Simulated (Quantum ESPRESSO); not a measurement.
# Neighbours in Rb₂SiF₆, shell by shell

Rb₂SiF₆ in the cubic space group Fm3̄m; a = 8.413 Å. Cell and atoms were relaxed with PBEsol in Quantum ESPRESSO.

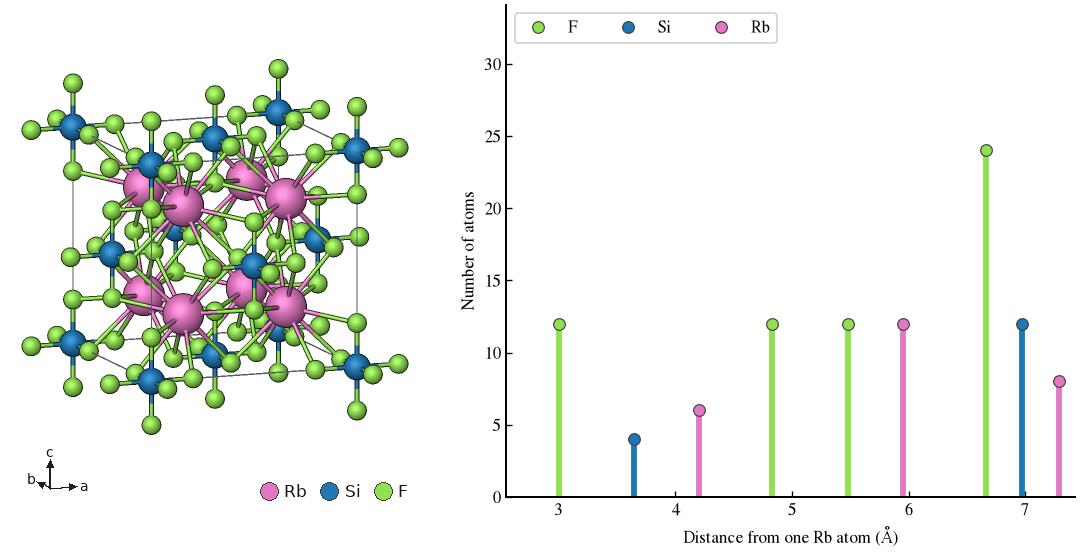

Counting outward from one Rb, the atoms come in shells: 12 F at 3.00 Å, 4 Si at 3.64 Å, 6 Rb at 4.21 Å and 12 F at 4.83 Å. These are the distances at which a pair distribution function of the crystal peaks. The nearest other Rb atoms lie 4.21 Å away, 1.40 times as far as the first shell.

| distance (Å) | element | atoms |
| --- | --- | --- |
| 3.001 | F | 12 |
| 3.643 | Si | 4 |
| 4.207 | Rb | 6 |
| 4.831 | F | 12 |
| 5.483 | F | 12 |
| 5.949 | Rb | 12 |
| 6.663 | F | 24 |
| 6.976 | Si | 12 |
| 7.286 | Rb | 8 |

The structure is taken as given: this run doesn't tell whether it is the form that the compound takes at room conditions.

The run (Quantum ESPRESSO's pw.x, cell relaxation, PBEsol, Rb2SiF6, 9 atoms, k-mesh 4×4×4, cutoff 1142.9 eV) took 3.3 min on 4 MPI ranks of Arm Neoverse V1, shared host.

[This study's Quantum ESPRESSO runs used version 7.5.]
